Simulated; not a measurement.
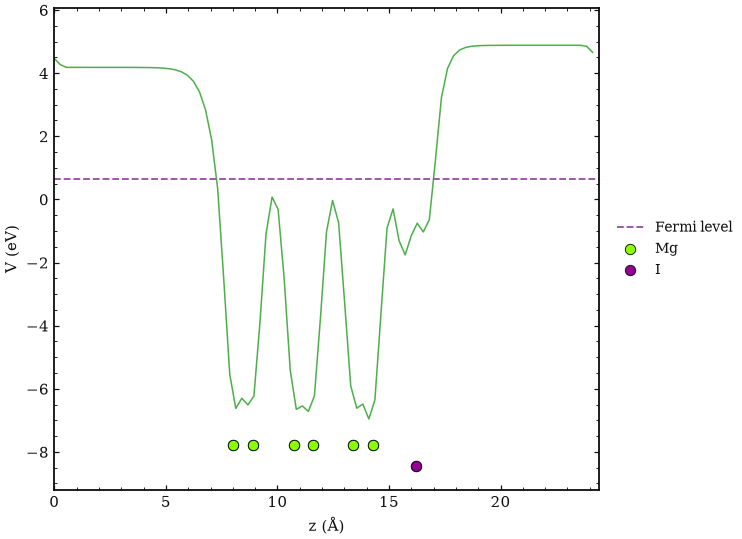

Plane-averaged electrostatic potential energy of an electron across the slab; circles at the bottom mark the heights of the atoms.

This input was run:

```
crystal:
  lattice:
    - [6.2975027423, 0.0, 0.0]
    - [0.0, 5.0545862324, 0.0]
    - [0.0, 0.0, 24.3994635811]
  atoms:
    - { symbol: Mg, position: [0.5, 0.75, 0.3278760606] }
    - { symbol: Mg, position: [0.0, 0.75, 0.3278760606] }
    - { symbol: Mg, position: [0.75, 0.25, 0.3651295937] }
    - { symbol: Mg, position: [0.25, 0.25, 0.3651295937] }
    - { symbol: Mg, position: [0.75, 0.75, 0.4396366601] }
    - { symbol: Mg, position: [0.25, 0.75, 0.4396366601] }
    - { symbol: Mg, position: [1.013e-05, 0.244275957, 0.4754410106] }
    - { symbol: Mg, position: [0.4999805087, 0.2557628066, 0.4754508143] }
    - { symbol: Mg, position: [0.0001661095, 0.7410111132, 0.5477618172] }
    - { symbol: Mg, position: [0.5000854862, 0.758957433, 0.5477659438] }
    - { symbol: Mg, position: [0.2501846039, 0.2500761975, 0.585196352] }
    - { symbol: Mg, position: [0.7502275103, 0.2499533902, 0.5851659951] }
    - { symbol: I, position: [0.5004952471, -0.4723033468, 0.6640731633] }
    - { symbol: I, position: [0.000418412, -0.0278172587, 0.6640564652] }
basis:
  ecutwfc: 420
kpoints:
  mp_grid: { grid: [3, 4, 1] }
hamiltonian:
  xc: pbe
  dispersion: d3bj
scf:
  occupations: { method: gaussian, width: 0.1 }
output:
  forces: true
  eigenvalues: true
  write_density: true
  volumetric_format: npy
efield:
  axis: 3
  dipole_correction: true
  ramp_width: 0.04
```

Launched with:
```bash
dft run input.yaml --threads 4 --pin off --max-ram 12288MiB --backend cpu --events-out ev --progress --plain --runs-dir out
```

Question: Read off the work function of each face.

Answer: The work function is 4.23 eV at the right face and 3.53 eV at the left.

Question: Do the two faces differ, and what does that say about the slab's dipole?

Answer: The vacuum level is 0.70 eV higher at the right than at the left, so the slab carries a dipole along its normal; the ramp in the vacuum, at or near the edge of the plot, is the dipole correction that keeps each side flat.

Question: How thick are slab and vacuum?

Answer: The outermost atoms are 8.2 Å apart, which leaves 16.2 Å of vacuum in a cell 24.4 Å high.

Run time: the PBE+D3(BJ) single point behind this (14 atoms in its input) took 15 s of wall time on 4 threads of Intel Xeon Platinum 8488C (Sapphire Rapids), with a peak memory of 1.7 GiB. The host was shared with other jobs. The program was a development build.
